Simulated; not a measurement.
# YAl3: candidate structures

2 trial structures of YAl3 are relaxed, then compared.

Method: DFT r2SCAN, scalar-relativistic, plane waves, PAW.

1 further run of the same task is left out (it didn't finish).

### 1 The system as given

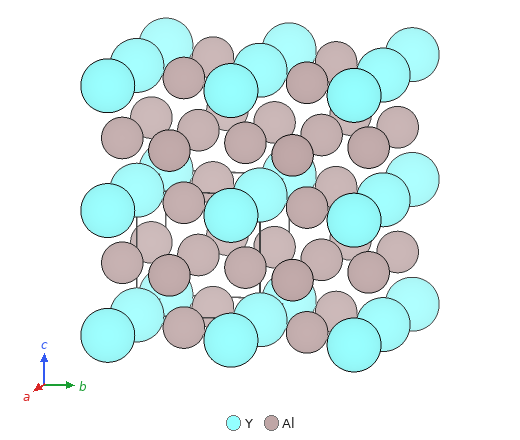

Start, viewed slightly off an axis; yttrium teal, aluminium light grey. 2×2×2 cells are drawn. Atoms on the faces are drawn again on the opposite ones.

Coordinates:

```
Y Al
1.0
     4.24003    0.00000    0.00000
     0.00000    4.24003    0.00000
     0.00000    0.00000    4.24003
Y Al
1 3
Cartesian
  0.0000 0.0000 0.0000
  0.0000 2.1200 2.1200
  2.1200 2.1200 0.0000
  2.1200 0.0000 2.1200
```

This is candidate A: structure listed in a database for this formula (Pm-3m, No. 221).

### 2 Quick check of gap, pressure and forces (candidate A)

input.yaml

```yaml
crystal:
  lattice:
    - [4.24003056, 0.0, 0.0]
    - [0.0, 4.24003056, 0.0]
    - [0.0, 0.0, 4.24003056]
  atoms:
    - { symbol: "Y", position: [0.0, 0.0, 0.0] }
    - { symbol: Al, position: [0.0, 0.5, 0.5] }
    - { symbol: Al, position: [0.5, 0.5, 0.0] }
    - { symbol: Al, position: [0.5, 0.0, 0.5] }
basis:
  ecutwfc: 500
kpoints:
  mp_grid: { grid: [4, 4, 4] }
hamiltonian:
  xc: r2scan
scf:
  occupations: { method: gaussian, width: 0.1 }
  lower_state_search: "off"
output:
  forces: true
  stress: true
  eigenvalues: true
```

Launch:

```bash
$ dft run input.yaml --threads 1 --pin off --max-ram 3072MiB --backend cpu --events-out ev --progress --plain --runs-dir out
```

The program printed, cut to the lines that bear on the results:

```text
[...]
SCF converged after 7 iterations
Free energy (F): -5482.583135 eV
[...]
E sigma→0 (E₀):  -5482.570446 eV
Entropy (-TS):   -0.025377 eV (-6.344 meV/atom)
Fermi energy:    9.201299 eV
[...]
--- Forces (eV/Å), atoms counted from 1 ---
  atom   1  Y     -0.00000000    -0.00000000     0.00000000
  atom   2  Al     0.00000000    -0.00000000     0.00000000
  atom   3  Al     0.00000000    -0.00000000     0.00000000
  atom   4  Al     0.00000000    -0.00000000    -0.00000000
[...]
--- Stress (GPa, compression-positive) ---
        0.464570       0.000000       0.000000
        0.000000       0.464570       0.000000
        0.000000       0.000000       0.464570
  P = ⅓ Tr σ = 0.4646 GPa (4.646 kbar)
--- Band table (eV; the first three rows and the last of 10) ---
  k-point 0: bands = ["-34.1101", "-13.5860", "-13.5860", "-13.5860", "-0.7563", "6.1983", "6.1983", "7.5362", "7.5362", "7.5362", "11.0351", "11.0351", "11.0351", "11.0812"]
[...]
```

It took 3 s on 1 thread of Arm Neoverse V2, shared host; peak memory 0.43 GiB.

The probe gives pressure 0.5 GPa, largest force 0.00 eV/Å, gap on this mesh none (metal). The gap decides the next run's mesh: 12×12×12 points.

### 3 Full relaxation (candidate A)

input.yaml, as its differences from that of step 2:

```diff
@@ -13,3 +13,3 @@
 kpoints:
-  mp_grid: { grid: [4, 4, 4] }
+  mp_grid: { grid: [12, 12, 12] }
 hamiltonian:
@@ -18,3 +18,2 @@
   occupations: { method: gaussian, width: 0.1 }
-  lower_state_search: "off"
 output:
@@ -23 +22,6 @@
   eigenvalues: true
+relax:
+  adjacent_minimum: "off"
+  f_tol: 0.01
+  max_steps: 80
+  cell: { stress_tol: 0.05 }
```

Launch:

```bash
$ dft run input.yaml --threads 1 --pin off --max-ram 3072MiB --backend cpu --events-out ev --progress --plain --runs-dir out
```

The program printed, cut to the lines that bear on the results:

```text
Warning: RAYON_NUM_THREADS=1 ignored (pool sized by the plan → 1); use --threads N
[...]
Pseudopotentials: kind: paw
Pseudopotential: Y, paw, valence charge 11, recommended cutoff 500 eV (meta_gga), Y.paw
Pseudopotential: Al, paw, valence charge 3, recommended cutoff 500 eV (meta_gga), Al.paw
Functional definition: r2SCAN
[...]
Crystal: 4 atoms, lattice volume = 76.227 Å³
Basis set: ecut = 500 eV, 1935 PW (Γ), exchange–correlation on 128×128×128 points (64 copies of the dense FFT grid, shifted against one another)
Bands: 14, of which v1, the nominal top of the filled ones, is band 10 counted from 1 (9 counted from 0)
Symmetry: 48 space group operations
Space group: Pm-3m (ITA 221), of the structure as read, at distance tolerance 4.2e-5 Å
k-points: 84 of 1728
[...]
       -0.000000       0.000000      -0.001187
  P = ⅓ Tr σ = -0.0012 GPa (-0.012 kbar)
--- Band table (eV; the first three rows and the last of 84) ---
  k-point 0: bands = ["-34.1302", "-13.6045", "-13.6045", "-13.6045", "-0.7763", "6.1787", "6.1787", "7.4965", "7.4965", "7.4965", "11.0129", "11.0129", "11.0129", "11.0546"]
[...]
--- Relaxed structure (3 steps of the walk, 3 accepted, 1 SCFs on fresh bases) ---
  F+E_penalty+E_count = -5482.73751485 eV   max|allowed force component| = 3.164e-31 eV/Å   (the final SCF, on the basis selected at the relaxed cell)
  cell:  # Å, volume = 76.4592 Å³
    - [4.244337425926434, -6.821001886371461e-35, 6.419766481290786e-35]
    - [-6.821001886371461e-35, 4.244337425926434, 1.6049416203226965e-35]
    - [6.419766481290786e-35, 1.6049416203226965e-35, 4.244337425926434]
  atoms:
    - { symbol: Y, position: [4.879375344483875e-37, -3.992216190971561e-37, 2.070038024945958e-37] }
    - { symbol: Al, position: [-1.4638126033555595e-36, 0.5, 0.5] }
    - { symbol: Al, position: [0.5, 0.5, -2.9571971784698043e-38] }
    - { symbol: Al, position: [0.5, -1.6264584481715323e-37, 0.5] }
```

Wall time 49 s (1 thread of Arm Neoverse V2, shared host); peak memory 0.55 GiB.

Step by step:

| step | energy from step 1 (eV/cell) | largest force component (eV/Å) | pressure (GPa) | volume (Å³) |
| --- | --- | --- | --- | --- |
| 1 | 0.0000 | 0.0000 | 0.25 | 76.23 |
| 2 | 0.0000 | 0.0000 | -0.22 | 76.66 |
| 3 | -0.0002 | 0.0000 | 0.00 | 76.46 |
| 4 | -0.0002 | 0.0000 | 0.00 | 76.46 |

Step 1 is the start. Step 4 repeats the geometry before it on a plane-wave basis chosen anew for that cell, so its energy need not be comparable with the rows above.

|  | before | after | change |
| --- | --- | --- | --- |
| a (Å) | 4.240 | 4.244 | +0.1 % |
| b (Å) | 4.240 | 4.244 | +0.1 % |
| c (Å) | 4.240 | 4.244 | +0.1 % |
| volume (Å³/atom) | 19.06 | 19.11 | +0.3 % |
| shortest distance (Å) | 2.998 | 3.001 | +0.1 % |
| space group (0.01 Å) | Pm-3m | Pm-3m | same |

The run keeps the 48 symmetry operations of the start, so it could not have lowered the symmetry.

### 4 Changing settings: scf.algorithm direct_min

input.yaml

```yaml
crystal:
  lattice:
    - [4.2443374259, 0.0, 0.0]
    - [0.0, 4.2443374259, 0.0]
    - [0.0, 0.0, 4.2443374259]
  atoms:
    - { symbol: "Y", position: [0.0, 0.0, 0.0] }
    - { symbol: Al, position: [0.0, 0.5, 0.5] }
    - { symbol: Al, position: [0.5, 0.5, 0.0] }
    - { symbol: Al, position: [0.5, 0.0, 0.5] }
basis:
  ecutwfc: 500
kpoints:
  mp_grid: { grid: [12, 12, 12] }
hamiltonian:
  xc: r2scan
scf:
  occupations: { method: gaussian, width: 0.1 }
  algorithm: direct_min
output:
  forces: true
  eigenvalues: true
  stress: true
```

Launch:

```bash
$ dft run input.yaml --threads 1 --pin off --max-ram 3072MiB --backend cpu --events-out ev --progress --plain --runs-dir out
```

The program printed, cut to the lines that bear on the results:

```text
Warning: RAYON_NUM_THREADS=1 ignored (pool sized by the plan → 1); use --threads N
[...]
Pseudopotentials: kind: paw
Pseudopotential: Y, paw, valence charge 11, recommended cutoff 500 eV (meta_gga), Y.paw
Pseudopotential: Al, paw, valence charge 3, recommended cutoff 500 eV (meta_gga), Al.paw
Functional definition: r2SCAN
[...]
Crystal: 4 atoms, lattice volume = 76.459 Å³
Basis set: ecut = 500 eV, 1935 PW (Γ), exchange–correlation on 128×128×128 points (64 copies of the dense FFT grid, shifted against one another)
Bands: 14, of which v1, the nominal top of the filled ones, is band 10 counted from 1 (9 counted from 0)
Symmetry: 48 space group operations
Space group: Pm-3m (ITA 221), of the structure as read, at distance tolerance 4.2e-5 Å
k-points: 84 of 1728
[...]
Stability not checked: this state was not tested for a lower state beside it, because a direct minimisation reached the state, and no test of it is asked (direct_minimisation; see scf.lower_state_search)
Free energy (F): -5482.737515 eV
[...]
E sigma→0 (E₀):  -5482.734109 eV
Entropy (-TS):   -0.006812 eV (-1.703 meV/atom)
Fermi energy:    9.166289 eV
[...]
--- Forces (eV/Å), atoms counted from 1 ---
  atom   1  Y     -0.00000000    -0.00000000     0.00000000
  atom   2  Al     0.00000000    -0.00000000     0.00000000
  atom   3  Al     0.00000000     0.00000000    -0.00000000
  atom   4  Al    -0.00000000    -0.00000000     0.00000000
[...]
--- Stress (GPa, compression-positive) ---
       -0.000934       0.000000       0.000000
        0.000000      -0.000934       0.000000
        0.000000       0.000000      -0.000934
  P = ⅓ Tr σ = -0.0009 GPa (-0.009 kbar)
--- Band table (eV; the first three rows and the last of 84) ---
  k-point 0: bands = ["-34.1300", "-13.6043", "-13.6043", "-13.6043", "-0.7763", "6.1787", "6.1787", "7.4965", "7.4965", "7.4965", "11.0130", "11.0130", "11.0130", "11.0545"]
[...]
```

Wall time 31 s (1 thread of Arm Neoverse V2, shared host); peak memory 0.57 GiB.

```
    run     ending  energy change  pressure (GPa)  gap (eV)  force (eV/Å)  cycles  time
 step 3  converged              0             0.0      0.00          0.00       -  49 s
variant  converged   0.0 meV/atom             0.0      0.00          0.00       5  31 s
```

With the changed solver the energy agrees within 0.5 meV/atom.

### 5 Candidate B: structure listed in a database for this formula (P6_3/mmc, No. 194)

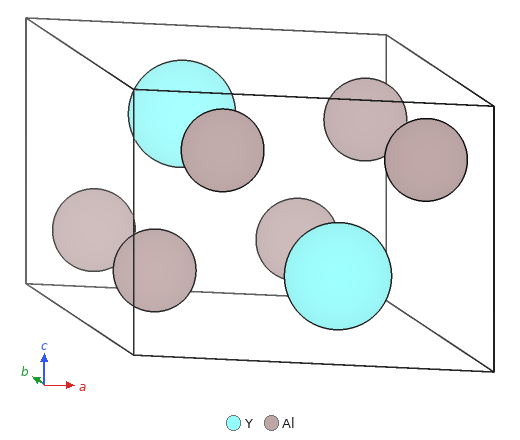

The start of candidate B, seen slightly off an axis (yttrium teal, aluminium light grey); 1×1×1 cells, with atoms on the faces drawn twice.

```
CELL_PARAMETERS angstrom
6.26585 0.00000 0.00000
-3.13292 5.42638 0.00000
0.00000 0.00000 4.59464
ATOMIC_POSITIONS crystal
Y 0.33333 0.66667 0.75000
Y 0.66667 0.33333 0.25000
Al 0.14521 0.29041 0.25000
Al 0.70959 0.85479 0.25000
Al 0.14521 0.85479 0.25000
Al 0.85479 0.70959 0.75000
Al 0.29041 0.14521 0.75000
Al 0.85479 0.14521 0.75000
```

### 6 A first look at the start (candidate B)

input.yaml

```yaml
crystal:
  lattice:
    - [6.2658481831, 0.0, 0.0]
    - [-3.1329240915, 5.4263837028, 0.0]
    - [0.0, 0.0, 4.59464322]
  atoms:
    - { symbol: "Y", position: [0.33333333, 0.66666667, 0.75] }
    - { symbol: "Y", position: [0.66666667, 0.33333333, 0.25] }
    - { symbol: Al, position: [0.14520638, 0.29041276, 0.25] }
    - { symbol: Al, position: [0.70958724, 0.85479362, 0.25] }
    - { symbol: Al, position: [0.14520638, 0.85479362, 0.25] }
    - { symbol: Al, position: [0.85479362, 0.70958724, 0.75] }
    - { symbol: Al, position: [0.29041276, 0.14520638, 0.75] }
    - { symbol: Al, position: [0.85479362, 0.14520638, 0.75] }
basis:
  ecutwfc: 500
kpoints:
  mp_grid: { grid: [3, 3, 4] }
hamiltonian:
  xc: r2scan
scf:
  occupations: { method: gaussian, width: 0.1 }
  lower_state_search: "off"
output:
  forces: true
  stress: true
  eigenvalues: true
```

Launch:

```bash
$ dft run input.yaml --threads 1 --pin off --max-ram 3072MiB --backend cpu --events-out ev --progress --plain --runs-dir out
```

The program printed, cut to the lines that bear on the results:

```text
Warning: RAYON_NUM_THREADS=1 ignored (pool sized by the plan → 1); use --threads N
[...]
Pseudopotentials: kind: paw
Pseudopotential: Y, paw, valence charge 11, recommended cutoff 500 eV (meta_gga), Y.paw
Pseudopotential: Al, paw, valence charge 3, recommended cutoff 500 eV (meta_gga), Al.paw
Functional definition: r2SCAN
[...]
Crystal: 8 atoms, lattice volume = 156.222 Å³
Basis set: ecut = 500 eV, 3977 PW (Γ), exchange–correlation on 192×192×144 points (64 copies of the dense FFT grid, shifted against one another)
Bands: 28, of which v1, the nominal top of the filled ones, is band 20 counted from 1 (19 counted from 0)
Symmetry: 24 space group operations
Space group: P63/mmc (ITA 194), of the structure as read, at distance tolerance 5.4e-5 Å
k-points: 9 of 36
[...]
SCF converged after 6 iterations
Free energy (F): -10965.683031 eV
[...]
E sigma→0 (E₀):  -10965.679308 eV
Entropy (-TS):   -0.007445 eV (-0.931 meV/atom)
Fermi energy:    8.765396 eV
[...]
--- Forces (eV/Å), atoms counted from 1 ---
  atom   1  Y      0.00000000    -0.00000000     0.00000000
  atom   2  Y     -0.00000000     0.00000000     0.00000000
  atom   3  Al     0.00000000     0.35595690     0.00000000
  atom   4  Al    -0.30826772    -0.17797845     0.00000000
  atom   5  Al     0.30826772    -0.17797845     0.00000000
  atom   6  Al    -0.00000000    -0.35595690     0.00000000
  atom   7  Al     0.30826772     0.17797845     0.00000000
  atom   8  Al    -0.30826772     0.17797845     0.00000000
[...]
--- Stress (GPa, compression-positive) ---
        1.783637       0.000000       0.000000
        0.000000       1.783637       0.000000
        0.000000       0.000000      -3.516722
  P = ⅓ Tr σ = 0.0169 GPa (0.169 kbar)
--- Band table (eV; the first three rows and the last of 9) ---
[... band rows left out ...]
[...]
```

It took 7.5 s on 1 thread of Arm Neoverse V2, shared host; peak memory 0.74 GiB.

From the probe: pressure 0.0 GPa, largest force 0.36 eV/Å, gap on this mesh none (metal). By this gap the next run takes a mesh of 6×6×8.

### 7 The relaxation (candidate B)

input.yaml, as its differences from that of step 6:

```diff
@@ -17,3 +17,3 @@
 kpoints:
-  mp_grid: { grid: [3, 3, 4] }
+  mp_grid: { grid: [6, 6, 8] }
 hamiltonian:
@@ -22,3 +22,2 @@
   occupations: { method: gaussian, width: 0.1 }
-  lower_state_search: "off"
 output:
@@ -27 +26,6 @@
   eigenvalues: true
+relax:
+  adjacent_minimum: "off"
+  f_tol: 0.01
+  max_steps: 80
+  cell: { stress_tol: 0.05 }
```

Launch:

```bash
$ dft run input.yaml --threads 1 --pin off --max-ram 3072MiB --backend cpu --events-out ev --progress --plain --runs-dir out
```

The program printed, cut to the lines that bear on the results:

```text
Warning: RAYON_NUM_THREADS=1 ignored (pool sized by the plan → 1); use --threads N
[...]
Pseudopotentials: kind: paw
Pseudopotential: Y, paw, valence charge 11, recommended cutoff 500 eV (meta_gga), Y.paw
Pseudopotential: Al, paw, valence charge 3, recommended cutoff 500 eV (meta_gga), Al.paw
Functional definition: r2SCAN
[...]
Crystal: 8 atoms, lattice volume = 156.222 Å³
Basis set: ecut = 500 eV, 3977 PW (Γ), exchange–correlation on 192×192×144 points (64 copies of the dense FFT grid, shifted against one another)
Bands: 28, of which v1, the nominal top of the filled ones, is band 20 counted from 1 (19 counted from 0)
Symmetry: 24 space group operations
Space group: P63/mmc (ITA 194), of the structure as read, at distance tolerance 5.4e-5 Å
k-points: 35 of 288
[...]
  F+E_penalty+E_count = -10965.73894083 eV   max|allowed force component| = 1.935e-3 eV/Å   (the final SCF, on the basis selected at the relaxed cell)
  cell:  # Å, volume = 156.6628 Å³
    - [6.292143430721533, -2.8988668009162403e-11, 0.0]
    - [-3.146071715335662, 5.449156055274713, 0.0]
    - [0.0, 0.0, 4.569176016082501]
  atoms:
    - { symbol: Y, position: [0.3333333333333333, 0.6666666666666666, 0.7500000000000002] }
    - { symbol: Y, position: [0.6666666666666666, 0.33333333333333337, 0.25000000000000006] }
    - { symbol: Al, position: [0.14535743839446008, 0.29071487678892016, 0.25000000000000006] }
    - { symbol: Al, position: [0.70928512321108, 0.8546425616055401, 0.25000000000000006] }
    - { symbol: Al, position: [0.14535743839446025, 0.8546425616055403, 0.25000000000000006] }
    - { symbol: Al, position: [0.85464256160554, 0.7092851232110798, 0.7500000000000002] }
    - { symbol: Al, position: [0.29071487678892016, 0.14535743839446008, 0.7500000000000002] }
    - { symbol: Al, position: [0.8546425616055401, 0.14535743839446008, 0.7500000000000002] }
```

Run time: 78 s. Hardware: 1 thread of Arm Neoverse V2, shared host; peak memory 0.83 GiB.

Step by step:

```
step  E - E(step 1) (eV/cell)  largest force component (eV/Å)  pressure (GPa)  volume (Å³)
   1                   0.0000                          0.0801            0.18       156.22
   2                  -0.0015                          0.0683           -0.01       156.73
   3                  -0.0060                          0.0019           -0.01       156.66
   4                  -0.0061                          0.0019           -0.01       156.66
```

Step 1 is the start. Step 4 repeats the geometry before it on a plane-wave basis chosen anew for that cell, so its energy need not be comparable with the rows above.

|  | before | after | change |
| --- | --- | --- | --- |
| a (Å) | 6.266 | 6.292 | +0.4 % |
| b (Å) | 6.266 | 6.292 | +0.4 % |
| c (Å) | 4.595 | 4.569 | -0.6 % |
| volume (Å³/atom) | 19.53 | 19.58 | +0.3 % |
| shortest distance (Å) | 2.730 | 2.744 | +0.5 % |
| space group (0.01 Å) | P6_3/mmc | P6_3/mmc | same |

Forces and stress were held to the start's 24 operations: a distortion of lower symmetry was not tested.

### 8 Ranking

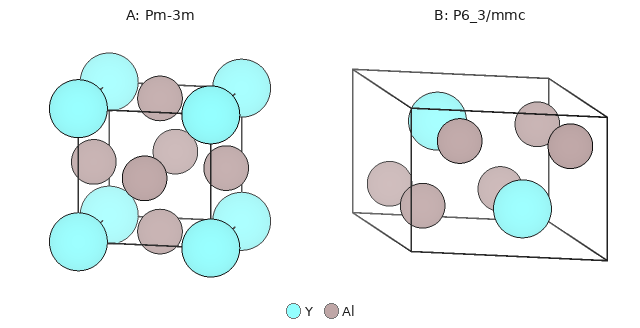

The relaxed structures, one cell each, at one scale.

```
candidate                                                                start  space group at the end  atoms  volume (Å³/atom)  energy above the lowest (meV/atom)  gap on the mesh (eV)
        B  structure listed in a database for this formula (P6_3/mmc, No. 194)                P6_3/mmc      8             19.58                                 0.0                  0.00
        A     structure listed in a database for this formula (Pm-3m, No. 221)                   Pm-3m      4             19.11                                33.2                  0.00
```

**Reading.** B (P6_3/mmc) is lowest, 33 meV/atom under A. Other structures, not tried here, may lie lower.
